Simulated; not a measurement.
# GaCF (singlet): inputs that go wrong

2 inputs are run for GaCF (singlet) as typed; the log has to tell whether the result can be used and what must change.

Method: the settings change from run to run; program: unnamed code, Gaussian basis.

17 further runs of the same task are left out: 2 for a known fault of the program, 6 that didn't finish, 9 set aside as unsound or not needed. Runs told in other sessions of the task aren't counted.

## Step 1: The system

The geometry is a PBE0/def2-TZVP stationary point (not a proven minimum). No spin-orbit coupling is included. The filled d shell of Ga may be among the frozen orbitals whatever the setting's name suggests.

3 atoms, charge 0, spin multiplicity 1.

Atoms are counted from 1 here; the program's logs count them from 0.

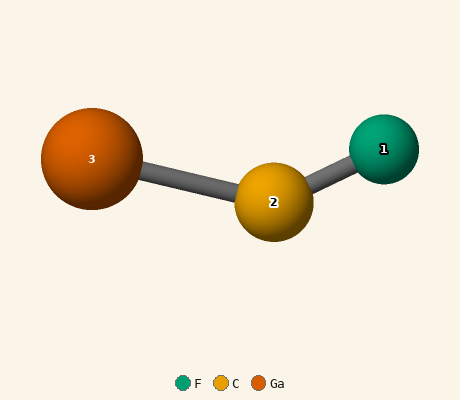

The geometry (fluorine teal, carbon amber, gallium orange); atoms are numbered from 1 in the order of the file.

## Step 2: Attempt 1

The input, in.yaml:

```yaml
crystal:
  periodic: [false, false, false]
  atoms:
    - {symbol: F, position_ang: [0.000000, -0.164264, 2.265255]}
    - {symbol: C, position_ang: [0.000000, 0.407076, 1.113784]}
    - {symbol: Ga, position_ang: [0.000000, -0.025365, -0.809110]}
basis:
  gaussian: {orbitals: 6-31G}
magnetization: {spin_polarized: false}
correlation: {method: fic_mrcisd_q, electrons: outside_noble_gas}
output: {forces: true}
```

Run with:

```sh
> dft run in.yaml --threads 1 --pin off --events-out ev --progress --plain --max-ram 2393MiB
```

Standard output:

```text
Error: this correlation method needs an active space: name one as the reference
```

It took 0.03 s on 1 thread of Arm Neoverse V1, shared host.

**Diagnosis.** The run was refused. This method needs an active space and has none. To mend it, add an active_space block.

## Step 3: Attempt 2

The input, in.yaml:

```yaml
crystal:
  periodic: [false, false, false]
  atoms:
    - {symbol: F, position_ang: [0.000000, -0.164264, 2.265255]}
    - {symbol: C, position_ang: [0.000000, 0.407076, 1.113784]}
    - {symbol: Ga, position_ang: [0.000000, -0.025365, -0.809110]}
basis:
  gaussian: {orbitals: def2-mTZVP}
magnetization: {spin_polarized: false, initial_magnetization: 4}
correlation: {method: mp2, electrons: outside_noble_gas}
```

The command is unchanged.

Standard output:

```text
Functional definition: HF
  name "HF"
  cite "Fock, Z. Phys. 61, 126 (1930) doi:10.1007/BF01340294"
  parent pbe
  exchange = exact_x
  correlation = 0
650 factors; integrals over basis functions are off by at most 9.8e-4 eV
mean field evaluation 1: about -56064.9762 eV, gradient 1.7e1 eV
mean field evaluation 2: about -56064.9810 eV, gradient 1.7e1 eV
mean field evaluation 4: about -56066.7595 eV, gradient 3.6e0 eV
mean field evaluation 8: about -56066.8436 eV, gradient 4.8e-1 eV
mean field evaluation 16: about -56066.3411 eV, gradient 1.9e0 eV
mean field evaluation 32: about -56066.8458 eV, gradient 8.3e-2 eV
mean field -56066.84590208 eV, -2060.4185834282 hartree, gradient 8.7e-6 eV, S^2 6.000000; 6 other end points of the search recorded, 0 dependent functions left out
mean field evaluation 64: about -56066.9721 eV, gradient 6.9e-1 eV
16 core orbitals not correlated, not the lowest: weight in the atoms' cores, before any rotation towards them, 0.996 or more for the frozen orbitals, at most 0.004 for the correlated occupied ones
reference -56066.84590208 eV, -2060.4185834282 hartree; 9, 5 occupied and 49, 53 virtual orbitals, 650 factors
second order -8.29413603 eV of doubles, -0.09493962 eV of singles
Total energy: -56075.23497773 eV, -2060.7268762723 hartree
```

Wall time 6 s (1 thread of Arm Neoverse V1, shared host).

What is wrong: The run converged, which proves nothing about the input. Far too many unpaired electrons are asked for. Its energy belongs to the state of multiplicity 5, not to the singlet that was meant. To mend it, set initial_magnetization to that of the wanted state.

## Step 4: Summary

| attempt | level | ended | cause | time |
| --- | --- | --- | --- | --- |
| 1 | 'fic_mrcisd_q'/6-31G | refused | this method needs an active space and has none | 0.03 s |
| 2 | MP2 on ROHF/def2-mTZVP | converged | far too many unpaired electrons are asked for | 6 s |

1 refused, 1 converged. The input that converges on a wrong geometry or spin is the dangerous one: no error points at it, so geometry and ⟨S²⟩ have to be checked.
